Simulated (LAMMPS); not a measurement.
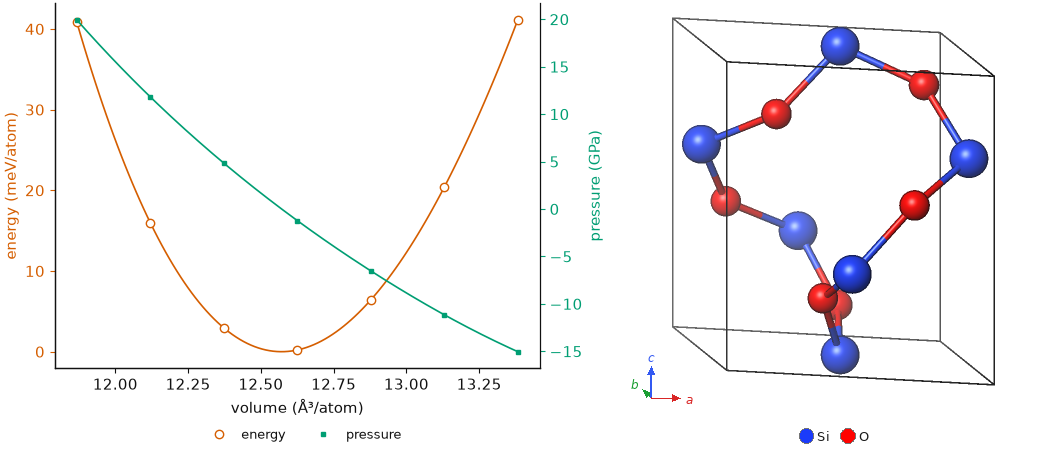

The plot gives the computed energy and pressure against volume for SiO₂, space group P3_121 (No. 152). The conventional cell is drawn beside the plot.

Cell as given: a = 4.915 Å, b = 4.915 Å, c = 5.431 Å, α = 90.00°, β = 90.00°, γ = 120.00°; 9 atoms.

Method: interatomic potential or force field; energies at scaled volumes of the given cell, shape and fractions fixed unless a setting frees them, counted from the fit's minimum, third-order Birch-Murnaghan fit (LAMMPS 22 Jul 2025 update 4).

- method: Vashishta
- potentials: SiO.1994.vashishta

### How stiff is the solid, and where is its volume at rest?

A third-order Birch–Murnaghan fit gives V0 = 12.57 Å³/atom, B0 = 291 GPa and B′ = 6.0.

### What does the pressure do across the range?

It falls from 19.94 GPa at volume 11.87 Å³/atom to −15.04 GPa at 13.38 Å³/atom, and changes sign near 12.57 Å³/atom.

Note: shape and atomic fractions are frozen while scaling, which makes layered, chain and framework solids too stiff.

The computed values:

```
volume (Å³/atom)  energy (meV/atom)  pressure (GPa)
           11.87              40.85           19.94
           12.12              15.97           11.82
           12.37               2.96            4.84
           12.62               0.22           -1.22
           12.88               6.40           -6.52
           13.13              20.42          -11.15
           13.38              41.13          -15.04
```

Cost: the LAMMPS run behind this took 0.17 s of wall time on one thread of Intel Xeon 6975P-C (Granite Rapids). The command was `lmp -in in.lammps -log none -nocite`. The host was shared with other jobs, which can slow a run.
